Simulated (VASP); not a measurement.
# Y2Ti2S2O5: the band gap up a ladder of functionals, part 2 of 4

How does the gap of Y2Ti2S2O5 depend on the functional? The start is a computed cell from the Materials Project.

VASP 6.6.1, plane waves and PAW; the level of theory is named at each step.

So far, least gap on mesh and path (eV): step 2 (bands, level LDA, k 4×4×4) 0.659.

## Step 3: Bands with r2SCAN, k 4×4×4

This step: r2SCAN; plane waves and PAW (Y_sv, Ti_sv, S, O) (VASP 6.6.1).

r2SCAN adds the kinetic-energy density, costs more than a GGA and is run with LASPH.

Input file INCAR:

```
SYSTEM = Y2Ti2S2O5
PREC = Accurate
ENCUT = 520
EDIFF = 1E-06
NELM = 100
ISMEAR = 0
SIGMA = 0.02
LREAL = .FALSE.
ALGO = Normal
METAGGA = R2SCAN
LASPH = .TRUE.
NBANDS = 70
LORBIT = 11
LWAVE = .FALSE.
LCHARG = .FALSE.
KPAR = 8
```

Input file POSCAR:

```
Y2Ti2S2O5
1.0
    0.0000000000     -3.7960040000      0.0000000000
   -3.7960040000      0.0000000000      0.0000000000
    1.8980020000     -1.8980020000    -11.5453300000
Y Ti S O
2 2 2 5
Direct
    0.6666980000      0.3333020000      0.6666040000
    0.3333020000      0.6666980000      0.3333960000
    0.9214930000      0.0785070000      0.1570140000
    0.0785070000      0.9214930000      0.8429860000
    0.7947520000      0.2052480000      0.4104960000
    0.2052480000      0.7947520000      0.5895040000
    0.0000000000      0.0000000000      0.0000000000
    0.9008050000      0.5991950000      0.1983900000
    0.5991950000      0.9008050000      0.8016100000
    0.4008050000      0.0991950000      0.1983900000
    0.0991950000      0.4008050000      0.8016100000
```

Input file KPOINTS:

```
Automatic mesh
0
Gamma
4 4 4
0 0 0
```

Input file KPOINTS_OPT:

```
Line mode
12
Line-mode
Reciprocal
  0.00000000   0.00000000   0.00000000 GAMMA
 -0.50000000  -0.50000000   0.00000000 X

 -0.50000000  -0.50000000   0.00000000 X
 -0.48648704  -0.51351296   0.01351296 Y

 -0.48648704  -0.51351296   0.01351296 Y
  0.00000000  -0.51351296   0.25675648 S

  0.00000000  -0.51351296   0.25675648 S
  0.00000000   0.00000000   0.00000000 GAMMA

  0.00000000   0.00000000   0.00000000 GAMMA
  0.00000000   0.00000000  -0.50000000 Z

  0.00000000   0.00000000  -0.50000000 Z
  0.00000000  -0.48648704  -0.25675648 S1

  0.00000000  -0.48648704  -0.25675648 S1
  0.00000000  -0.50000000   0.00000000 N

  0.00000000  -0.50000000   0.00000000 N
 -0.50000000  -0.50000000  -0.25000000 P

 -0.50000000  -0.50000000  -0.25000000 P
 -0.48648704  -0.48648704  -0.50000000 Y1

 -0.48648704  -0.48648704  -0.50000000 Y1
  0.00000000   0.00000000  -0.50000000 Z

 -0.50000000  -0.50000000   0.00000000 X
 -0.50000000  -0.50000000  -0.25000000 P
```

PAW data sets: Y_sv, Ti_sv, S and O (PBE family, release 64).

Command:

```bash
$ mpirun -np 8 vasp_std
```

Log:

```text
[banner, memory and clock lines left out]
running    8 mpi-ranks, on    1 nodes
 distrk:  each k-point on    1 cores,    8 groups
 distr:  one band on    1 cores,    1 groups

 POSCAR found type information on POSCAR Y TiS O
 POSCAR found :  4 types and      11 ions
 [... a notice as in an earlier step ...]

 [... a notice as in an earlier step ...]

 LDA part: xc-table for (None), standard interpolation
 POSCAR, INCAR and KPOINTS ok, starting setup
 FFT: planning ... GRIDC
 FFT: planning ... GRID_SOFT
 FFT: planning ... GRID
 WAVECAR not read
 entering main loop
       N       E                     dE             d eps       ncg     rms          rms(c)
DAV:   1     0.861234109684E+03    0.86123E+03   -0.42349E+04  1820   0.135E+03
DAV:   2    -0.561181601869E+02   -0.91735E+03   -0.84861E+03  1914   0.395E+02
DAV:   3    -0.182111561052E+03   -0.12599E+03   -0.12306E+03  2286   0.143E+02
DAV:   4    -0.194130645544E+03   -0.12019E+02   -0.11921E+02  3216   0.366E+01
DAV:   5    -0.194590566574E+03   -0.45992E+00   -0.45926E+00  2410   0.600E+00    0.506E+01
DAV:   6    -0.146545915185E+03    0.48045E+02   -0.44382E+01  2348   0.552E+01    0.292E+01
DAV:   7    -0.147637937253E+03   -0.10920E+01   -0.10406E+01  2210   0.151E+01    0.224E+01
DAV:   8    -0.147855677835E+03   -0.21774E+00   -0.22357E+00  2604   0.930E+00    0.423E+00
DAV:   9    -0.147687193313E+03    0.16848E+00   -0.51499E-01  2366   0.506E+00    0.152E+00
DAV:  10    -0.147678280931E+03    0.89124E-02   -0.16138E-01  2432   0.203E+00    0.999E-01
DAV:  11    -0.147668883579E+03    0.93974E-02   -0.34735E-02  2402   0.137E+00    0.385E-01
DAV:  12    -0.147669265856E+03   -0.38228E-03   -0.46456E-03  2368   0.506E-01    0.283E-01
DAV:  13    -0.147669277888E+03   -0.12031E-04   -0.11767E-03  2268   0.213E-01    0.127E-01
DAV:  14    -0.147669205266E+03    0.72622E-04   -0.38860E-04  2546   0.111E-01    0.534E-02
DAV:  15    -0.147669210386E+03   -0.51206E-05   -0.55498E-05  2454   0.386E-02    0.451E-02
DAV:  16    -0.147669216760E+03   -0.63740E-05   -0.16260E-05  2328   0.254E-02    0.775E-03
DAV:  17    -0.147669215931E+03    0.82960E-06   -0.29887E-06  2018   0.112E-02
   1 F= -.14766922E+03 E0= -.14766922E+03  d E =-.494574E-42
 Start KPOINTS_OPT (optional k-point list driver)
k-point batch [1-13\132]
       N       E                     dE             ncg
DAV:   1    -0.178935628448E+04   -0.25685E+05     1820
DAV:   2    -0.131623505960E+05   -0.11373E+05     1932
DAV:   3    -0.146690575960E+05   -0.15067E+04     2282
DAV:   4    -0.148225773292E+05   -0.15352E+03     2736
DAV:   5    -0.148301872871E+05   -0.76100E+01     2434
DAV:   6    -0.148303672466E+05   -0.17996E+00     2602
DAV:   7    -0.148303714615E+05   -0.42149E-02     2400
DAV:   8    -0.148303715171E+05   -0.55532E-04     2570
DAV:   9    -0.148303715179E+05   -0.89016E-06     1712
[...]
k-point batch [131-132\132]
       N       E                     dE             ncg
DAV:   1     0.320553753024E+05   -0.68058E+04      280
DAV:   2     0.303121189303E+05   -0.17433E+04      296
DAV:   3     0.300765957219E+05   -0.23552E+03      364
DAV:   4     0.300536175396E+05   -0.22978E+02      416
DAV:   5     0.300525528863E+05   -0.10647E+01      392
DAV:   6     0.300525285330E+05   -0.24353E-01      386
DAV:   7     0.300525279007E+05   -0.63226E-03      384
DAV:   8     0.300525278915E+05   -0.92138E-05      376
DAV:   9     0.300525278913E+05   -0.15590E-06      288
```

Wall time 5.4 min (8 MPI ranks of Intel Xeon 6975P-C (Granite Rapids), shared host); peak memory 3.9 GiB; 34 min of CPU time.

OUTCAR, selected parts (step 3):

```text
The static configuration has the point symmetry D_4h.

 Found     13 irreducible k-points:

   NELECT =      88.0000    total number of electrons

 E-fermi :   4.0557

 k-point     1 :       0.0000    0.0000    0.0000
  band No.  band energies     occupation
    ...
     40       2.5717      2.00000
     41       2.5717      2.00000
     42       3.5865      2.00000
     43       3.8652      2.00000
     44       3.8652      2.00000
     45       5.0588      0.00000
     46       5.0831      0.00000
     47       6.2572      0.00000
     48       6.2572      0.00000
     49       6.6971      0.00000
    ...

 k-point     2 :       0.2500    0.0000    0.0000
  band No.  band energies     occupation
    ...
     40       1.7998      2.00000
     41       2.4254      2.00000
     42       3.0402      2.00000
     43       3.1879      2.00000
     44       3.5953      2.00000
     45       5.6270      0.00000
     46       5.8169      0.00000
     47       5.8352      0.00000
     48       6.2834      0.00000
     49       6.5260      0.00000
    ...

  Total       -2.7779231     -2.7779231     -2.9158466      0.0000000      0.0000000      0.0000000
  in kB      -26.7529166    -26.7529166    -28.0811951      0.0000000      0.0000000      0.0000000
  external PRESSURE =     -27.1956761 kB  Pullay stress =       0.0000000 kB

 POSITION                                       TOTAL-FORCE (eV/Angst)
 -----------------------------------------------------------------------------------
     -0.00000     -3.79600     -7.69616         0.000000     -0.000000     -0.186207
     -1.89800     -1.89800     -3.84917        -0.000000      0.000000      0.186207
     -0.00000     -3.79600     -1.81278        -0.000000      0.000000      0.109021
     -1.89800     -1.89800     -9.73255         0.000000     -0.000000     -0.109021
      0.00000     -3.79600     -4.73931        -0.000000      0.000000      0.142902
     -1.89800     -1.89800     -6.80602         0.000000     -0.000000     -0.142902
      0.00000      0.00000      0.00000         0.000000      0.000000      0.000000
     -1.89800     -3.79600     -2.29048         0.000000     -0.000000     -0.080154
     -1.89800     -3.79600     -9.25485        -0.000000      0.000000      0.080154
      0.00000     -1.89800     -2.29048         0.000000     -0.000000     -0.080154
      0.00000     -1.89800     -9.25485        -0.000000      0.000000      0.080154
 -----------------------------------------------------------------------------------
    total drift:                                0.000000      0.000000     -0.000000

  FREE ENERGIE OF THE ION-ELECTRON SYSTEM (eV)
  ---------------------------------------------------
  free  energy   TOTEN  =      -147.6692159306 eV

  energy  without entropy=     -147.6692159306  energy(sigma->0) =     -147.66921593

 total charge
# of ion       s       p       d       f       tot
--------------------------------------------------
    1        2.142   6.359   0.840   0.091   9.432
    2        2.142   6.359   0.840   0.091   9.432
    3        2.221   6.273   1.708   0.000  10.202
    4        2.221   6.273   1.708   0.000  10.202
    5        1.312   2.514   0.000   0.000   3.826
    6        1.312   2.514   0.000   0.000   3.826
    7        1.584   3.494   0.000   0.000   5.078
    8        1.570   3.521   0.000   0.000   5.091
    9        1.570   3.521   0.000   0.000   5.091
   10        1.570   3.521   0.000   0.000   5.091
   11        1.570   3.521   0.000   0.000   5.091
--------------------------------------------------
tot         19.213  47.873   5.096   0.183  72.365

[... 8 parts as in an earlier step ...]

[... 5 further parts left out ...]
```

The PAW data sets were made with PBE, which is usual practice but a small mismatch for other functionals. At this level the cell is under a tension of 2.7 GPa, so at these settings it is away from equilibrium.

This step gave:

```
free energy (TOTEN)               : -147.6692 eV
Fermi energy                      : 4.056 eV
pressure                          : -2.720 GPa
least gap on mesh and path        : 1.193 eV
least direct gap on mesh and path : 1.194 eV
```

Electronic bands along the path, in eV, zero at the valence-band top; v1 is the highest filled band, c1 the lowest empty one:

```tsv
point	v4	v3	v2	v1	c1	c2	c3	c4
Γ	-1.29	-0.28	0.00	0.00	1.19	1.22	2.39	2.39
X	-1.49	-1.49	-1.23	-1.20	2.03	2.03	2.75	3.12
Y	-1.49	-1.49	-1.22	-1.21	2.03	2.03	2.74	3.12
S	-1.39	-1.36	-0.88	-0.84	2.00	2.44	2.55	2.58
Γ	-1.29	-0.28	0.00	0.00	1.19	1.22	2.39	2.39
Z	-1.28	-0.36	0.00	0.00	1.19	1.22	2.40	2.40
S1	-1.39	-1.36	-0.88	-0.84	2.00	2.44	2.55	2.58
N	-1.38	-1.37	-0.92	-0.78	2.00	2.44	2.56	2.59
P	-1.49	-1.49	-1.21	-1.21	2.03	2.03	2.75	3.07
Y1	-1.49	-1.49	-1.22	-1.21	2.03	2.03	2.74	3.12
Z	-1.28	-0.36	0.00	0.00	1.19	1.22	2.40	2.40
jump to X	-1.49	-1.49	-1.23	-1.20	2.03	2.03	2.75	3.12
P	-1.49	-1.49	-1.21	-1.21	2.03	2.03	2.75	3.07
```

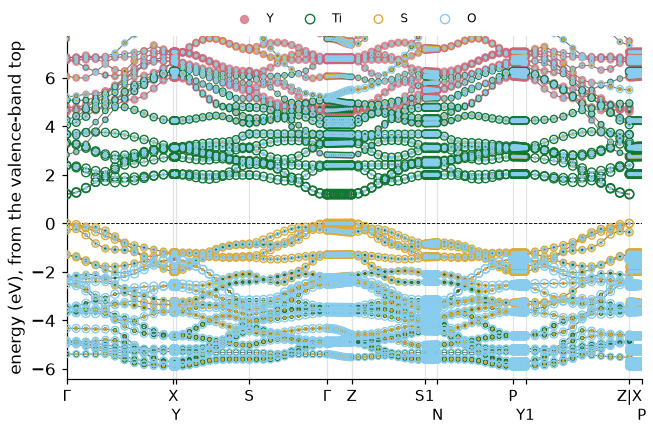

Electronic bands along the path; dots are coloured as in the legend, and their area grows with the weight.

Force by atom:

```tsv
atom	x (eV/Å)	y (eV/Å)	z (eV/Å)	size
Y1	0.000	0.000	-0.186	0.186
Y2	0.000	0.000	0.186	0.186
Ti3	0.000	0.000	0.109	0.109
Ti4	0.000	0.000	-0.109	0.109
S5	0.000	0.000	0.143	0.143
S6	0.000	0.000	-0.143	0.143
O7	0.000	0.000	0.000	0.000
O8	0.000	0.000	-0.080	0.080
O9	0.000	0.000	0.080	0.080
O10	0.000	0.000	-0.080	0.080
O11	0.000	0.000	0.080	0.080
```

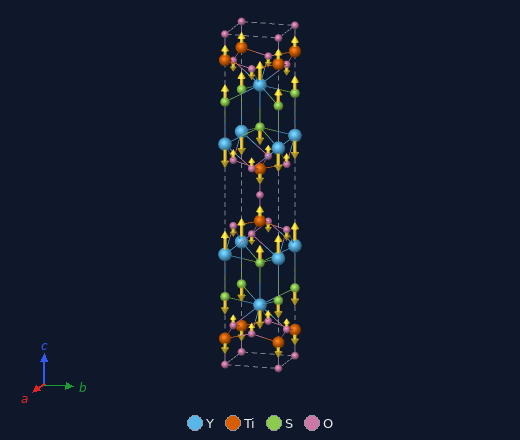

Force as arrows, the longest 0.186 eV/Å. Some periodic images of atoms are drawn too.

The gap is 1.19 eV, direct at Γ. Against LDA that is +0.53 eV; this run took 2.7 times the core time.

## Step 4: Bands with TB-mBJ, k 4×4×4

This step: TB-mBJ; plane waves and PAW (Y_sv, Ti_sv, S, O) (VASP 6.6.1).

TB-mBJ is a local potential fitted to gaps: it costs far less than a hybrid but gives no energy.

Edit INCAR of step 3 so:

```diff
@@ -4,3 +4,3 @@
 EDIFF = 1E-06
-NELM = 100
+NELM = 150
 ISMEAR = 0
@@ -9,3 +9,3 @@
 ALGO = Normal
-METAGGA = R2SCAN
+METAGGA = MBJ
 LASPH = .TRUE.
```

POSCAR is that of step 3.

KPOINTS is that of step 3.

KPOINTS_OPT is that of step 3.

Command:

```bash
$ mpirun -np 8 vasp_std
```

Log:

```text
[... set-up lines as in an earlier step ...]
 entering main loop
       N       E                     dE             d eps       ncg     rms          rms(c)
DAV:   1     0.150114891515E+04    0.15011E+04   -0.41108E+04  1820   0.131E+03
DAV:   2     0.609405785352E+03   -0.89174E+03   -0.82687E+03  1912   0.385E+02
DAV:   3     0.484996775603E+03   -0.12441E+03   -0.12155E+03  2294   0.140E+02
DAV:   4     0.472518227301E+03   -0.12479E+02   -0.12351E+02  3272   0.365E+01
[...]
DAV:  75     0.506921368489E+03    0.68876E-05   -0.98670E-13   946   0.147E-05    0.105E-05
DAV:  76     0.506921371667E+03    0.31782E-05    0.28403E-11   946   0.952E-06    0.819E-06
DAV:  77     0.506921372658E+03    0.99103E-06   -0.24960E-11   946   0.465E-06
   1 F= 0.50692137E+03 E0= 0.50692137E+03  d E =-.202959E-82
 Start KPOINTS_OPT (optional k-point list driver)
k-point batch [1-13\132]
       N       E                     dE             ncg
DAV:   1    -0.894448401619E+03   -0.24790E+05     1820
DAV:   2    -0.121054663814E+05   -0.11211E+05     1940
DAV:   3    -0.135624587999E+05   -0.14570E+04     2264
DAV:   4    -0.137225497994E+05   -0.16009E+03     2864
[...]
DAV:   8    -0.137328086426E+05   -0.80533E-04     2610
DAV:   9    -0.137328086444E+05   -0.18045E-05     1816
DAV:  10    -0.137328086445E+05   -0.46532E-07     1306
[...]
k-point batch [131-132\132]
       N       E                     dE             ncg
DAV:   1     0.321920597284E+05   -0.66691E+04      280
DAV:   2     0.304767134278E+05   -0.17153E+04      296
DAV:   3     0.302473095464E+05   -0.22940E+03      372
DAV:   4     0.302246241494E+05   -0.22685E+02      392
DAV:   5     0.302230731692E+05   -0.15510E+01      416
DAV:   6     0.302230376116E+05   -0.35558E-01      376
DAV:   7     0.302230364017E+05   -0.12099E-02      400
DAV:   8     0.302230363865E+05   -0.15247E-04      376
DAV:   9     0.302230363861E+05   -0.36697E-06      320
```

It took 4.1 min on 8 MPI ranks; peak memory 4 GiB.

OUTCAR, selected parts (step 4):

```text
  Total     -252.0384647   -252.0384647   -247.6196669      0.0000000      0.0000000     -0.0000000
  in kB    -2427.2680216  -2427.2680216  -2384.7125859      0.0000000      0.0000000     -0.0000000
  external PRESSURE =   -2413.0828763 kB  Pullay stress =       0.0000000 kB

 POSITION                                       TOTAL-FORCE (eV/Angst)
 -----------------------------------------------------------------------------------
     -0.00000     -3.79600     -7.69616         0.000000     -0.000000      1.084868
     -1.89800     -1.89800     -3.84917        -0.000000      0.000000     -1.084868
     -0.00000     -3.79600     -1.81278         0.000000     -0.000000     -1.323752
     -1.89800     -1.89800     -9.73255         0.000000     -0.000000      1.323752
      0.00000     -3.79600     -4.73931         0.000000     -0.000000      0.941299
     -1.89800     -1.89800     -6.80602        -0.000000      0.000000     -0.941299
      0.00000      0.00000      0.00000        -0.000000      0.000000     -0.000000
     -1.89800     -3.79600     -2.29048         0.000000     -0.000000     -0.480897
     -1.89800     -3.79600     -9.25485         0.000000      0.000000      0.480897
      0.00000     -1.89800     -2.29048         0.000000     -0.000000     -0.480897
      0.00000     -1.89800     -9.25485        -0.000000     -0.000000      0.480897
 -----------------------------------------------------------------------------------
    total drift:                                0.000000      0.000000     -0.000000

  FREE ENERGIE OF THE ION-ELECTRON SYSTEM (eV)
  ---------------------------------------------------
  free  energy   TOTEN  =       506.9213726585 eV

  energy  without entropy=      506.9213726585  energy(sigma->0) =      506.92137266

[... 2 parts as in an earlier step ...]

[... 1 further part left out ...]
[key lines of the parts left out:]
E-fermi :   4.6147
```

This functional is a potential without an energy, so its energies, forces and stress mean nothing and are not read.

The electronic bands at the labelled points (eV, zero at the valence-band top; v1 is the highest filled band, c1 the lowest empty one):

```tsv
point	v4	v3	v2	v1	c1	c2	c3	c4
Γ	-1.14	-0.15	0.00	0.00	1.67	1.69	2.75	2.75
X	-1.44	-1.44	-1.03	-1.02	2.30	2.30	2.90	3.28
Y	-1.44	-1.44	-1.03	-1.02	2.29	2.30	2.90	3.28
S	-1.27	-1.24	-0.71	-0.69	2.29	2.79	2.87	2.90
Γ	-1.14	-0.15	0.00	0.00	1.67	1.69	2.75	2.75
Z	-1.14	-0.19	0.00	0.00	1.67	1.68	2.76	2.76
S1	-1.27	-1.24	-0.71	-0.69	2.29	2.79	2.87	2.90
N	-1.26	-1.25	-0.74	-0.65	2.29	2.79	2.88	2.90
P	-1.44	-1.44	-1.02	-1.02	2.30	2.30	2.91	3.28
Y1	-1.44	-1.44	-1.03	-1.02	2.29	2.30	2.90	3.28
Z	-1.14	-0.19	0.00	0.00	1.67	1.68	2.76	2.76
jump to X	-1.44	-1.44	-1.03	-1.02	2.30	2.30	2.90	3.28
P	-1.44	-1.44	-1.02	-1.02	2.30	2.30	2.91	3.28
```

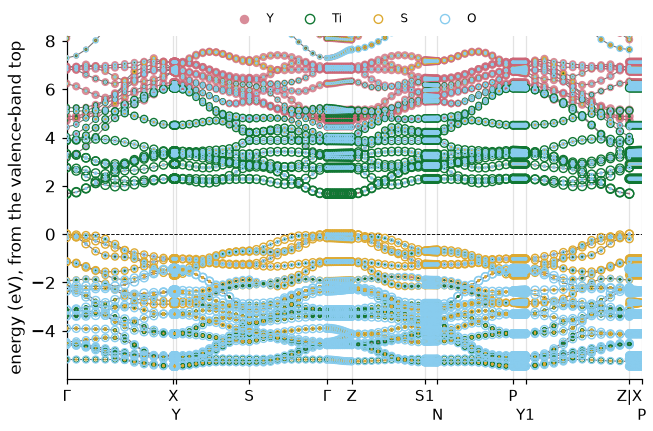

Electronic bands along the path; dots are coloured as in the legend, and their area grows with the weight.

The gap is 1.67 eV, direct at Γ. Against LDA that is +1.01 eV; this run took 2.1 times the core time.

(Continued in part 3 of 4.)

[Lines on the potential files, build, host, timing and source positions are cut from VASP's logs without a mark.]

[Logs are printed without paths, hosts, clocks, repeated set-up lines and the standing remarks that a program may print on its own settings, such as how far it seeks lower states.]

[Hosts, paths, dates, database ids (printed as entryN), source tags and the programs' standing remarks are cut or masked in the printed files.]

[A measured line is paired with the nearest computed mode of its activity, which favours agreement.]

[In band tables of VASP the shares of atoms and orbitals are scaled to a sum of 1 inside the atoms' spheres.]
